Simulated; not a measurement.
Single-point calculation, with input and output: H$_{2}$

System: H$_{2}$.
Method: RHF-CCSD(T), frozen core/def2-QZVPP.

The geometry comes from this level: PBE0-D4/def2-TZVP.

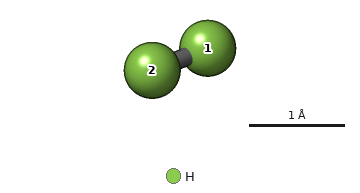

Fig. 1: The structure as given in the input (ball-and-stick view, seen at an oblique angle; atoms are numbered from 1 in the order of the input).

## The input
```yaml
crystal:
  periodic: [false, false, false]
  atoms:
    - {symbol: H, position_ang: [2.095031, -0.488717, 1.302733]}
    - {symbol: H, position_ang: [1.831818, -1.106905, 1.627430]}
basis:
  gaussian: {orbitals: "def2-QZVPP.json"}
correlation: {method: ccsd_t}
```

Launched with:
```bash
dft run in.yaml --threads 4 --pin off --events-out ev --progress --plain --max-ram 9574MiB
```

## Log
```
Functional definition: HF
  name "HF"
  cite "Fock, Z. Phys. 61, 126 (1930) doi:10.1007/BF01340294"
  parent pbe
  exchange = exact_x
  correlation = 0
338 factors; integrals over basis functions are off by at most 1.3e-3 eV
mean field evaluation 1: about -30.7553 eV, gradient 3.7e0 eV
mean field evaluation 2: about -30.7550 eV, gradient 3.7e0 eV
mean field evaluation 4: about -30.8436 eV, gradient 7.0e-2 eV
mean field evaluation 8: about -30.8436 eV, gradient 7.8e-7 eV
mean field -30.84357249 eV, -1.1334803826 hartree, gradient 7.7e-7 eV, S^2 0.000000; 0 other end points of the search recorded, 0 dependent functions left out
reference -30.84357249 eV, -1.1334803826 hartree; 1, 1 occupied and 59, 59 virtual orbitals, 338 factors
second order -0.90078491 eV of doubles, -0.00000000 eV of singles
cycle   1  -1.03154852 eV  change   -1.3e-1 eV  update   2.6e-2
cycle   2  -1.09836556 eV  change   -6.7e-2 eV  update   9.1e-3
cycle   3  -1.09850096 eV  change   -1.4e-4 eV  update   1.1e-3
cycle   4  -1.09875228 eV  change   -2.5e-4 eV  update   2.0e-4
cycle   5  -1.09869624 eV  change    5.6e-5 eV  update   2.8e-5
cycle   6  -1.09869367 eV  change    2.6e-6 eV  update   4.5e-6
cycle   7  -1.09869384 eV  change   -1.7e-7 eV  update   5.5e-7
perturbative correction 0.00000000 eV, 0.0000000000 hartree
Total energy: -31.94226633 eV, -1.1738566364 hartree
```

## Results in brief

```json
{"quantity": "outcome", "value": "converged"}
{"quantity": "total energy", "value": "−31.9423 eV"}
{"quantity": "mean-field energy", "value": "−30.8436 eV"}
{"quantity": "CCSD correlation", "value": "−1.0987 eV"}
{"quantity": "(T) correction", "value": "0.0000 eV"}
{"quantity": "T1 diagnostic", "value": "0.006"}
{"quantity": "SCF solution under orbital rotations", "value": "stable"}
{"quantity": "hardware", "value": "4 threads of Arm Neoverse V1, 23 GiB of memory available, shared host"}
{"quantity": "peak memory", "value": "0.45 GiB"}
```

Time and hardware: the CCSD(T)/def2-QZVPP run behind this (2 atoms in its input) took 0.15 s of wall time on 4 threads of Arm Neoverse V2. The machine was shared, and the program was a development build.
